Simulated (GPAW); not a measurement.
# Optical response of LiF (Griceite)

Wanted: where LiF (Griceite) starts to absorb, how strongly, and its refractive index.

Method: DFT, PBE, plane-wave PAW (GPAW data sets), scalar-relativistic, RPA, optical limit, in GPAW 26.7.0.

## (1) Set-up

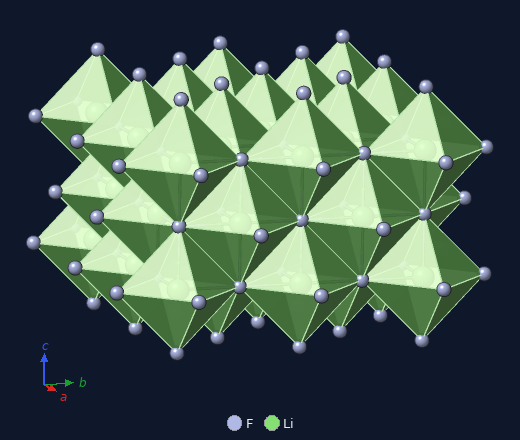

The cell as given, slightly off an axis (fluorine light blue, lithium green). 2×2×1 cells are drawn. This picture shows the conventional cell, with its axes. Some periodic images of atoms are drawn too.

## (2) Ground state

The self-consistent density comes first; it also tells whether there is a gap, which decides the occupations and the need for a Drude term.

This step: DFT, PBE, plane-wave PAW (GPAW data sets), scalar-relativistic, ground state (GPAW 26.7.0).

gs.py

```python
from ase import Atoms
from ase.dft.bandgap import bandgap
from gpaw import GPAW, PW, FermiDirac

atoms = Atoms(['F', 'Li'],
              cell=[[0.000000000000, 2.014000000000, 2.014000000000],
                    [2.014000000000, 0.000000000000, 2.014000000000],
                    [2.014000000000, 2.014000000000, 0.000000000000]],
              scaled_positions=[[0.500000000000, 0.500000000000, 0.500000000000],
                                [0.000000000000, 0.000000000000, 0.000000000000]],
              pbc=[True, True, True])
atoms.calc = GPAW(mode=PW(550), xc='PBE', kpts={'size': (10, 10, 10), 'gamma': True},
                  occupations=FermiDirac(0.05), maxiter=150, txt='gs.txt')
print('energy (eV)', atoms.get_potential_energy())
print('Fermi level (eV)', atoms.calc.get_fermi_level())
print('valence electrons', atoms.calc.get_number_of_electrons())
print('gap (eV)', bandgap(atoms.calc, output=None)[0])
print('direct gap (eV)', bandgap(atoms.calc, direct=True, output=None)[0])
atoms.calc.write('gs.gpw')
```

The run is started by

```console
$ OMP_NUM_THREADS=1 python gs.py
```

Numbers of over 12 decimals in the logs are rounded to 6 here.

What it wrote:

```text
__  _  _
 | _ |_)|_||  |
 |__||  | ||/\| - 26.7.0

Versions:
  Python: 3.12.14
  ASE:    3.29.0
  Numpy:  2.5.5
  Scipy:  1.18.1
  Libxc:  7.0.0

Input parameters:
  mode=PW(ecut=550.0),
  kpts=MonkhorstPack(size=(10, 10, 10), gamma=True),
  maxiter=150,
  occupations=Occupations(name='fermi-dirac', width=0.05, fixmagmom=False),
  xc=XC(name='PBE')

Diagonalizing LCAO Hamiltonian
Converting LCAO to pw mode

              F

       Li

Atoms  # Å, Bohr magnetons
|   | symbol |        x |        y |        z |    initial magnetic moments |
| 0 |      F | 2.014000 | 2.014000 | 2.014000 | ( 0.0000,  0.0000,  0.0000) |
| 1 |     Li | 0.000000 | 0.000000 | 0.000000 | ( 0.0000,  0.0000,  0.0000) |

Unit cell  # Å
| periodic |        x |        y |        z |  lengths |    angles |
|      yes | 0.000000 | 2.014000 | 2.014000 | 2.848226 | 60.000000 |
|      yes | 2.014000 | 0.000000 | 2.014000 | 2.848226 | 60.000000 |
|      yes | 2.014000 | 2.014000 | 0.000000 | 2.848226 | 60.000000 |

Number of symmetries: 48
Symmetry operations  # r_c * U_cc + t_c -> r_c
|    | kind |            matrix            |
|  0 |  σ   |  1, 0, 0,  1, 0,-1,  1,-1, 0 |
|  1 |  C2  |  1, 0, 0,  1,-1, 0,  1, 0,-1 |
|  2 |  E   |  1, 0, 0,  0, 1, 0,  0, 0, 1 |
|  3 |  σ   |  1, 0, 0,  0, 0, 1,  0, 1, 0 |
|  4 |  C4  |  1, 0,-1,  1, 0, 0,  1,-1, 0 |
|  5 |  S6  |  1, 0,-1,  1,-1, 0,  1, 0, 0 |
|  6 |  σ   |  1, 0,-1,  0, 1,-1,  0, 0,-1 |
|  7 |  C3  |  1, 0,-1,  0, 0,-1,  0, 1,-1 |
|  8 |  S6  |  1,-1, 0,  1, 0, 0,  1, 0,-1 |
|  9 |  C4  |  1,-1, 0,  1, 0,-1,  1, 0, 0 |
| 10 |  C3  |  1,-1, 0,  0,-1, 1,  0,-1, 0 |
| 11 |  σ   |  1,-1, 0,  0,-1, 0,  0,-1, 1 |
| 12 |  σ   |  0, 1, 0,  1, 0, 0,  0, 0, 1 |
| 13 |  C4  |  0, 1, 0,  0, 1,-1, -1, 1, 0 |
| 14 |  C3  |  0, 1, 0,  0, 0, 1,  1, 0, 0 |
| 15 |  S6  |  0, 1, 0, -1, 1, 0,  0, 1,-1 |
| 16 |  C2  |  0, 1,-1,  1, 0,-1,  0, 0,-1 |
| 17 |  σ   |  0, 1,-1,  0, 1, 0, -1, 1, 0 |
| 18 |  S4  |  0, 1,-1,  0, 0,-1,  1, 0,-1 |
| 19 |  C4  |  0, 1,-1, -1, 1, 0,  0, 1, 0 |
| 20 |  C3  |  0, 0, 1,  1, 0, 0,  0, 1, 0 |
| 21 |  σ   |  0, 0, 1,  0, 1, 0,  1, 0, 0 |
| 22 |  S6  |  0, 0, 1,  0,-1, 1, -1, 0, 1 |
| 23 |  C4  |  0, 0, 1, -1, 0, 1,  0,-1, 1 |
| 24 |  S4  |  0, 0,-1,  1, 0,-1,  0, 1,-1 |
| 25 |  C3  |  0, 0,-1,  0, 1,-1,  1, 0,-1 |
| 26 |  C2  |  0, 0,-1,  0,-1, 0, -1, 0, 0 |
| 27 |  S6  |  0, 0,-1, -1, 0, 0,  0,-1, 0 |
| 28 |  S4  |  0,-1, 1,  1,-1, 0,  0,-1, 0 |
| 29 |  C4  |  0,-1, 1,  0, 0, 1, -1, 0, 1 |
| 30 |  C2  |  0,-1, 1,  0,-1, 0,  1,-1, 0 |
| 31 |  σ   |  0,-1, 1, -1, 0, 1,  0, 0, 1 |
| 32 |  C3  |  0,-1, 0,  1,-1, 0,  0,-1, 1 |
| 33 |  S6  |  0,-1, 0,  0, 0,-1, -1, 0, 0 |
| 34 |  S4  |  0,-1, 0,  0,-1, 1,  1,-1, 0 |
| 35 |  C2  |  0,-1, 0, -1, 0, 0,  0, 0,-1 |
| 36 |  C2  | -1, 1, 0,  0, 1, 0,  0, 1,-1 |
| 37 |  S6  | -1, 1, 0,  0, 1,-1,  0, 1, 0 |
| 38 |  S4  | -1, 1, 0, -1, 0, 1, -1, 0, 0 |
| 39 |  C3  | -1, 1, 0, -1, 0, 0, -1, 0, 1 |
| 40 |  S6  | -1, 0, 1,  0, 0, 1,  0,-1, 1 |
| 41 |  C2  | -1, 0, 1,  0,-1, 1,  0, 0, 1 |
| 42 |  C3  | -1, 0, 1, -1, 1, 0, -1, 0, 0 |
| 43 |  S4  | -1, 0, 1, -1, 0, 0, -1, 1, 0 |
| 44 |  C2  | -1, 0, 0,  0, 0,-1,  0,-1, 0 |
| 45 |  i   | -1, 0, 0,  0,-1, 0,  0, 0,-1 |
| 46 |  σ   | -1, 0, 0, -1, 1, 0, -1, 0, 1 |
| 47 |  C2  | -1, 0, 0, -1, 0, 1, -1, 1, 0 |

BZ-sampling:
  Number of BZ points: 1000
  Number of IBZ points: 47

  Monkhorst-Pack size: [10, 10, 10]
  Monkhorst-Pack shift: [0.05, 0.05, 0.05]

K-points  # in reciprocal-cell coordinates
|     |                                coordinates |     weight |
|   0 | (  0.00000000,   0.00000000,   0.00000000) | 0.00100000 |
|   1 | (  0.10000000,   0.10000000,   0.00000000) | 0.00600000 |
|   2 | (  0.10000000,   0.10000000,   0.10000000) | 0.00800000 |
|   3 | (  0.20000000,   0.10000000,   0.10000000) | 0.01200000 |
|   4 | (  0.20000000,   0.20000000,   0.00000000) | 0.00600000 |
|   5 | (  0.20000000,   0.20000000,   0.10000000) | 0.02400000 |
|   6 | (  0.20000000,   0.20000000,   0.20000000) | 0.00800000 |
|   7 | (  0.30000000,   0.20000000,   0.10000000) | 0.02400000 |
|   8 | (  0.30000000,   0.20000000,   0.20000000) | 0.02400000 |
|   9 | (  0.30000000,   0.30000000,   0.00000000) | 0.00600000 |
| ... |                                            |            |
|  46 | (  0.50000000,   0.50000000,   0.50000000) | 0.00400000 |

Plane wave coefficients: 531
Cutoff: 550.0 eV

Spin-components: 1 (collinear spins)
Bands:           8
Projectors:      8
Spin-degeneracy: 2
Datatype:        complex128

Parallelization:
  kpt:    1
  domain: 1
  band:   1

Density:
  Valence electrons: 8.0
  Components: 1
  Grid points: [16 16 16]
  Charge: 0.0  # |e|

Potential:
  Grid points: [16 16 16]

species:
  F:
    name:    Fluorine
    id:
    Z:       9.0
    valence: 7
    core:    2
    charge:  0.0  # [|e|]
    compensation charges:
      type: gauss
      rc: 0.20  # [Å]
      lmax: 2
    cutoffs:
      filter: 1.14  # [Å]
      core: 0.74  # [Å]
    projectors
    | kind |    occ | energy [eV] | rcut [Å] |
    |   2s |  2.000 |     -29.898 |    0.635 |
    |   2p |  5.000 |     -11.110 |    0.635 |
    |    s |        |      -2.687 |    0.635 |
    |    p |        |      16.102 |    0.635 |
    |    d |        |       0.000 |    0.635 |

    Using partial waves for F as LCAO basis

  Li:
    name:    Lithium
    id:
    Z:       3.0
    valence: 1
    core:    2
    charge:  0.0  # [|e|]
    compensation charges:
      type: gauss
      rc: 0.33  # [Å]
      lmax: 2
    cutoffs:
      filter: 1.91  # [Å]
      core: 2.55  # [Å]
    projectors
    | kind |    occ | energy [eV] | rcut [Å] |
    |   2s |  1.000 |      -2.874 |    1.058 |
    |   2p |  0.000 |      -1.090 |    1.058 |
    |    s |        |      24.337 |    1.058 |

    Using partial waves for Li as LCAO basis

Reference energy: -2916.868605  # eV

eigensolver:
  PPCG
  Converge bands: occupied
  niter=2

density mixing:
  MSR1-Mixer
  Pratt-step length: 0.05
  Maximum mixing coefficient: 0.75
  Old densities: 10
  SVD Regularization: 0.005
  Good broyden scale: 1.0
  Trust region scale: 1.0
  Backstep threshold: 4.0
  History deletion threshold: 6.0
  Fourier metric: weight=20.0, sigma=0.015

occupation numbers:
  Fermi-Dirac:
    width: 0.0500  # eV

poisson solver:
  ecut: 4400.0  # eV

xc functional:
  name: PBE with 2 nearest neighbor stencil

convergence criteria:
- Maximum [total energy] change in last 3 cyles: 0.0005 eV / valence electron
- Maximum integral of absolute [dens]ity change: 0.0001 electrons / valence electron
- Maximum integral of absolute [eigenst]ate change: 4e-08 eV^2 / valence electron
maximum number of iterations: 150

SCF iterations
|iter     |      energy | eigst |  dens |
|iter:   1||   -9.678847 | -0.43 |       |
|iter:   2||   -9.625724 | -2.63 | -1.07 |
|iter:   3||   -9.479375 | -1.21 | -1.12 |
|iter:   4||   -9.487464 | -3.80 | -1.55 |
|iter:   5||   -9.491509 | -3.62 | -1.86 |
|iter:   6||   -9.491533 | -6.15 | -3.07 |
|iter:   7||   -9.491545c| -6.51 | -3.41 |
|iter:   8||   -9.491545c| -7.73c| -4.81c|

Converged in 8 steps
SCF loop duration: 2.699 s (0.337 s/step)
Energy contributions relative to reference atoms: (reference = -2916.868605)

Energy contributions:
  Kinetic:          12.065404
  Coulomb:         -11.857593
  Zero:              0.240701
  External:          0.000000
  Xc:               -9.940057
  Entropy:          -0.000000
  Spinorbit:         0.000000
  ----------------------------
  Free energy:      -9.491545
  Extrapolated:     -9.491545

dipole moment: (-2.308537, -2.308537, -2.308537)  # |e|*Ang

Fermi level: 2.918
Eigenvalues  # (at kpt = [0.000, 0.000, 0.000])
| band index |      eig [eV] | occ [0-2] |
|          0 |       -20.709 |     2.000 |
|          1 |        -0.679 |     2.000 |
|          2 |        -0.679 |     2.000 |
|          3 |        -0.679 |     2.000 |
|          4 |         8.391 |     0.000 |
|          5 |        23.527 |     0.000 |
|          6 |        23.527 |     0.000 |
|          7 |        23.527 |     0.000 |

Gap: 9.069 eV
Transition (v -> c):
  (s=0, k=3, n=3, [0.20, 0.10, 0.10]) -> (s=0, k=0, n=4, [0.00, 0.00, 0.00])
Direct/indirect transitions are different
Direct gap: 9.069 eV
Transition at: (s=0, k=0, n=3, [0.00, 0.00, 0.00])

--- standard output ---
energy (eV) -9.491545
Fermi level (eV) 2.917707
valence electrons 8.0
gap (eV) 9.068642
direct gap (eV) 9.069434
```

Wall time 4.5 s (1 thread of Arm Neoverse V1, shared host); peak memory 0.12 GiB.

Numbers from this step:

| Item | Value |
| --- | --- |
| energy | -9.492 eV |
| Fermi energy | 2.918 eV |
| gap on the k-mesh | 9.069 eV |
| direct gap on the mesh | 9.069 eV |
| electrons | 8 |

There is a gap, 9.07 eV on this mesh (points off the mesh can give less), so no carriers' term is needed.

## (3) Bands for the response

At the fixed density, many empty bands are solved on the mesh of the response, since the spectrum sums over them.

This step: DFT, PBE, plane-wave PAW (GPAW data sets), scalar-relativistic, bands at fixed density (GPAW 26.7.0).

nscf.py

```python
from ase.dft.bandgap import bandgap
from gpaw import GPAW, FermiDirac

calc = GPAW('gs.gpw').fixed_density(kpts={'size': (15, 15, 15), 'gamma': True}, nbands=23, convergence={'bands': 17},
                                    occupations=FermiDirac(0.001), txt='nscf.txt')
print('gap (eV)', bandgap(calc, output=None)[0])
print('direct gap (eV)', bandgap(calc, direct=True, output=None)[0])
print('top band over the Fermi level (eV)', min(calc.get_eigenvalues(kpt=k)[16] for k in range(len(calc.get_ibz_k_points()))) - calc.get_fermi_level())
calc.write('full.gpw', mode='all')
```

The run is started by

```console
$ OMP_NUM_THREADS=1 python nscf.py
```

What it wrote:

```text
Diagonalizing LCAO Hamiltonian
Converting LCAO to pw mode
convergence criteria:
- Maximum integral of absolute [eigenst]ate change: 4e-08 eV^2 / valence electron
maximum number of iterations: 150

SCF iterations
|iter     |      energy | eigst |  dens |
|iter:   1||             | +3.20 |       |
|iter:   2||             | +1.48 |       |
|iter:   3||             | -0.99 |       |
|iter:   4||             | -2.66 |       |
|iter:   5||             | -4.61 |       |
|iter:   6||             | -5.98 |       |
|iter:   7||             | -7.47c|       |
SCF steps: 7
  __  _  _
 | _ |_)|_||  |
 |__||  | ||/\| - 26.7.0

Versions:
  Python: 3.12.14
  ASE:    3.29.0
  Numpy:  2.5.5
  Scipy:  1.18.1
  Libxc:  7.0.0

Input parameters:
  mode=PW(ecut=550.0),
  convergence={'bands': 17},
  gpts=array([16, 16, 16]),
  kpts=MonkhorstPack(size=(15, 15, 15), gamma=True),
  maxiter=150,
  nbands=23,
  occupations=Occupations(name='fermi-dirac', width=0.001, fixmagmom=False),
  parallel={},
  xc=XC(name='PBE')

--- standard output ---
gap (eV) 9.065443
direct gap (eV) 9.069434
top band over the Fermi level (eV) 39.113269
```

Elapsed: 18 s, on 1 thread; peak memory 0.16 GiB.

This step gave:

| Property | Result |
| --- | --- |
| gap on the k-mesh | 9.065 eV |

## (4) Dielectric function, RPA

Transitions between filled and empty bands, summed over the zone, give the optical response, so mesh, band count and broadening shape it.

The induced potential is part of this response.

This step: DFT, PBE, plane-wave PAW (GPAW data sets), scalar-relativistic, RPA, optical limit (GPAW 26.7.0).

df.py

```python
from gpaw.response.df import DielectricFunction

df = DielectricFunction('full.gpw', frequencies={'type': 'nonlinear', 'domega0': 0.03, 'omega2': 8},
                        ecut=50,
                        eta=0.12,
                        nbands=17,
                        txt='df.txt')
for direction in ['x']:
    df.get_dielectric_function(xc='RPA', direction=direction, filename=f'df_{direction}.csv')
```

The run is started by

```console
$ OMP_NUM_THREADS=1 python df.py
```

What it wrote:

```text
Using integrator: PointIntegrator
NonLinearFrequencyDescriptor(from 0.000 to 71.584 eV, 508 points)
Nonperiodic BCs:  [False False False]
Using integrator: PointIntegrator
NonLinearFrequencyDescriptor(from 0.000 to 71.584 eV, 508 points)
Nonperiodic BCs:  [False False False]

Calculating chi0 body with:
    Ground state adapter containing:
    Number of spins: 1
    Number of kpoints: 3375
    Number of irreducible kpoints: 120
    Number of completely occupied states: 4
    Number of partially occupied states: 4

    Linear response parametrization:
    q_c: [0.0, 0.0, 0.0]
    Number of frequency points: 508
    Planewave cutoff: 50.0
    Number of bands: 17
    Number of planewaves: 15
    Broadening (eta): 0.12

Integrating chi0 body.

Symmetries of q_c:
    Direct symmetries (Uq -> q): 48
    Indirect symmetries (TUq -> q): 0
In total 48 allowed symmetries.

120 groups of equivalent kpoints. 96.444444% reduction.

Integral kind: spectral function

Calculating chi0 optical extensions with:
    Ground state adapter containing:
    Number of spins: 1
    Number of kpoints: 3375
    Number of irreducible kpoints: 120
    Number of completely occupied states: 4
    Number of partially occupied states: 4

    Linear response parametrization:
    Number of frequency points: 508
    Planewave cutoff: 50.0
    Number of bands: 17
    Number of planewaves: 15
    Broadening (eta): 0.12
Integrating chi0 head and wings.

Symmetries of q_c:
    Direct symmetries (Uq -> q): 48
    Indirect symmetries (TUq -> q): 0
In total 48 allowed symmetries.

120 groups of equivalent kpoints. 96.444444% reduction.

Integral kind: spectral function wings
```

Run time: 4 s. Hardware: 1 thread; peak memory 0.17 GiB.

Numbers from this step:

```
electronic dielectric constant ε∞, mean over x, y and z (by symmetry where fewer were run) : 1.930
main peak of Im epsilon, first axis                                                        : 11.26 eV
```

Some rows of df_x.csv (energy; Re and Im without local fields; Re and Im with them):

```text
0.000000, 2.003163, 0.000000, 1.930237, 0.000000
0.429336, 2.003994, 0.000465, 1.931014, 0.000435
0.878195, 2.006652, 0.000958, 1.933500, 0.000896
1.347938, 2.011436, 0.001491, 1.937976, 0.001395
1.840057, 2.018735, 0.002076, 1.944806, 0.001943
2.356191, 2.029055, 0.002734, 1.954471, 0.002561
2.898142, 2.043080, 0.003493, 1.967617, 0.003276
3.467895, 2.061748, 0.004395, 1.985135, 0.004127
4.067647, 2.086389, 0.005503, 2.008293, 0.005177
4.699832, 2.118966, 0.006924, 2.038974, 0.006528
5.367152, 2.162529, 0.008843, 2.080113, 0.008364
6.072622, 2.222148, 0.011622, 2.136622, 0.011040
6.819608, 2.307139, 0.016071, 2.217589, 0.015356
7.611886, 2.437563, 0.024487, 2.342758, 0.023606
8.453705, 2.672918, 0.047923, 2.571364, 0.046921
9.349861, 3.130635, 0.424899, 3.019261, 0.429712
10.305790, 3.322739, 0.923489, 3.177234, 0.925195
11.327680, 2.334366, 2.442071, 2.174302, 2.387892
12.422601, 1.194296, 1.673003, 1.045988, 1.606980
13.598673, 1.137373, 0.969151, 0.982741, 0.898981
```

The Im ε, E ∥ x has structure finer than the step of the table below, so its rows give means over 1 eV, whole bins alone (the curve runs from 0 to 14.0 eV). Peaks (eV: height): 11.3: 2.47.

Values under the direct gap are tails of Lorentzian lines. Im ε, E ∥ x against photon energy; means over each step:

```tsv
photon energy (eV)	Im ε, E ∥ x
1	0.00103
2	0.00214
3	0.00343
4	0.00507
5	0.00734
6	0.0108
7	0.0171
8	0.0324
9	0.211
10	0.843
11	1.96
12	1.97
13	1.39
```

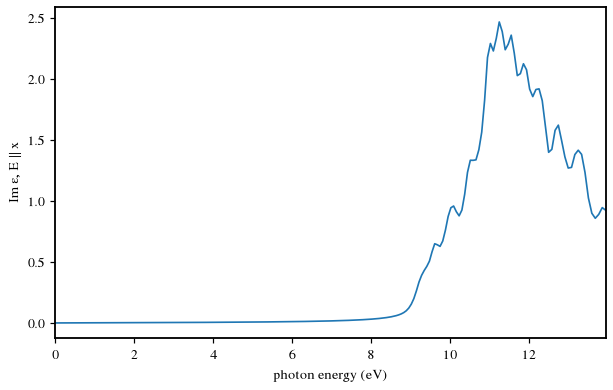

Im ε, E ∥ x against photon energy.

Re ε, E ∥ x against photon energy:

```tsv
photon energy (eV)	Re ε, E ∥ x
0	1.93
1	1.93
2	1.95
3	1.97
4	2.01
5	2.06
6	2.13
7	2.24
8	2.43
9	2.89
10	3.10
11	3.02
12	1.43
13	1.14
```

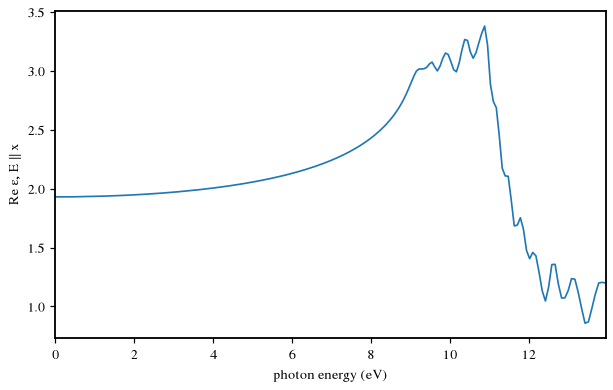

Re ε, E ∥ x, plotted against photon energy.

The refractive index n and extinction k by photon energy:

```tsv
photon energy (eV)	n	k
0	1.39	0
1	1.39	3.7e-4
2	1.40	7.6e-4
3	1.40	0.00122
4	1.42	0.00178
5	1.43	0.00254
6	1.46	0.00367
7	1.50	0.00560
8	1.56	0.00991
9	1.70	0.0419
10	1.78	0.258
11	1.84	0.610
12	1.39	0.707
13	1.19	0.533
```

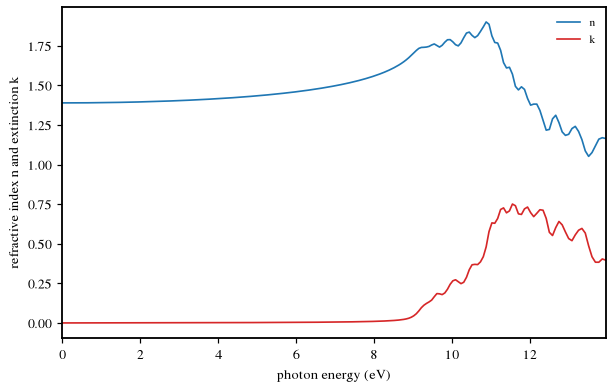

Refractive index n and extinction k against photon energy.

The Im ε, E ∥ x has structure finer than the step of the table below, so its rows give means over 1 eV, whole bins alone (the curve runs from 0 to 14.0 eV). Peaks (eV: height): without local fields 11.3: 2.52; with local fields 11.3: 2.47.

Values under the direct gap are tails of Lorentzian lines. Table of Im ε, E ∥ x by photon energy; means over each step:

```tsv
photon energy (eV)	without local fields	with local fields
1	0.00110	0.00103
2	0.00228	0.00214
3	0.00366	0.00343
4	0.00539	0.00507
5	0.00777	0.00734
6	0.0114	0.0108
7	0.0178	0.0171
8	0.0334	0.0324
9	0.210	0.211
10	0.837	0.843
11	1.99	1.96
12	2.03	1.97
13	1.47	1.39
```

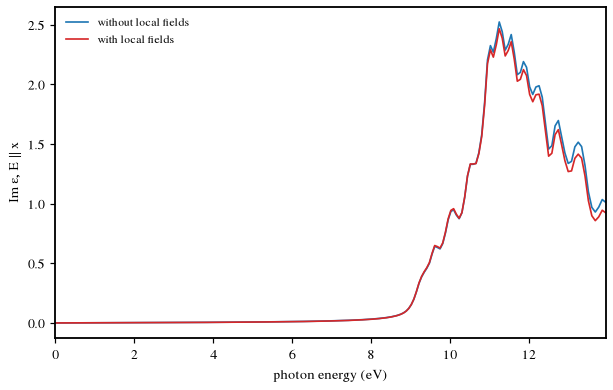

Im ε, E ∥ x, plotted against photon energy.

The loss function −Im 1/ε at q → 0, E ∥ x has structure finer than the step of the table below, so its rows give means over 0.5 eV, whole bins alone (the curve runs from 0 to 14.0 eV). Peaks (eV: height): 12.42: 0.437, 13.51: 0.568.

Values under the direct gap are tails of Lorentzian lines. Table of loss function −Im 1/ε at q → 0, E ∥ x by energy loss; means over each step:

```tsv
energy loss (eV)	loss function −Im 1/ε at q → 0, E ∥ x
0.5	1.4e-4
1.0	2.7e-4
1.5	4.2e-4
2.0	5.6e-4
2.5	7.2e-4
3.0	8.8e-4
3.5	0.00106
4.0	0.00126
4.5	0.00148
5.0	0.00173
5.5	0.00202
6.0	0.00237
6.5	0.00279
7.0	0.00335
7.5	0.00411
8.0	0.00527
8.5	0.00757
9.0	0.0199
9.5	0.0555
10.0	0.0825
10.5	0.104
11.0	0.155
11.5	0.252
12.0	0.320
12.5	0.393
13.0	0.426
13.5	0.496
```

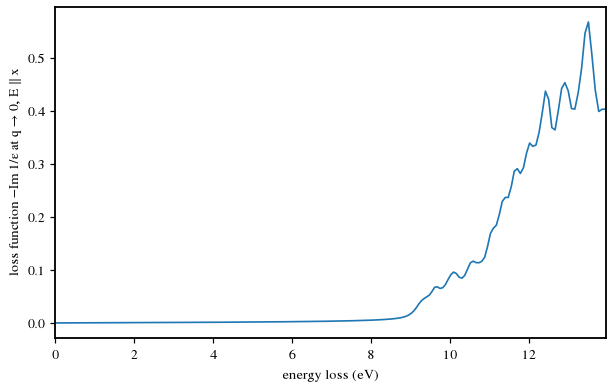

Loss function −Im 1/ε at q → 0, E ∥ x, plotted against energy loss.

From ε follow the optical constants at some laser and lamp lines:

```tsv
wavelength (nm)	n	k	R (%)	1/α
1064	1.39	0.000	2.7	197 µm
532	1.40	0.001	2.8	47 µm
450	1.40	0.001	2.8	33 µm
405	1.40	0.001	2.8	26 µm
365	1.41	0.001	2.9	20 µm
308	1.42	0.002	3.0	14 µm
248	1.43	0.003	3.2	7.8 µm
```

Below the direct gap, k and the depth come from the tails of the Lorentzian lines, not from transitions.

## (5) Summary of results

| Quantity | Value |
| --- | --- |
| electronic dielectric constant ε∞, mean over x, y and z (by symmetry where fewer were run) (RPA) | 1.93 |
| main peak of Im epsilon, first axis | 11.3 eV |

In words: At this level (PBE, RPA) LiF has ε∞ = 1.93 and n = 1.39 at 1550 nm, and Im ε peaks at 11.3 eV. On the mesh the gap is 9.07 eV and the least direct gap 9.07 eV. Local fields change the static value along x from 2.00 to 1.93 (-4 %). Distinct maxima of Im ε, read by a parabola through the highest points, lie at 11.26 eV (2.5), 11.54 eV (2.4), 12.73 eV (1.6) and 13.25 eV (1.4). Excitons and phonon-assisted transitions are missing; PBE gaps are as a rule too small, which pulls the onset down and ε∞ up. The sum runs over mesh points, so small or evenly spaced maxima can still be ripples of the mesh. In this version of GPAW the matrix elements of the optical limit are incomplete, which can lower ε − 1 by up to a tenth where first-row anions or d states rule, and shift it by more in d metals.

[Machine, clock and banner lines and Python warnings are left out of the logs.]

[Logs are printed without paths, hosts, clocks, repeated set-up lines and the standing remarks that a program may print on its own settings, such as how far it seeks lower states.]

[Hosts, paths, dates, database ids (printed as entryN), source tags and the programs' standing remarks are cut or masked in the printed files.]
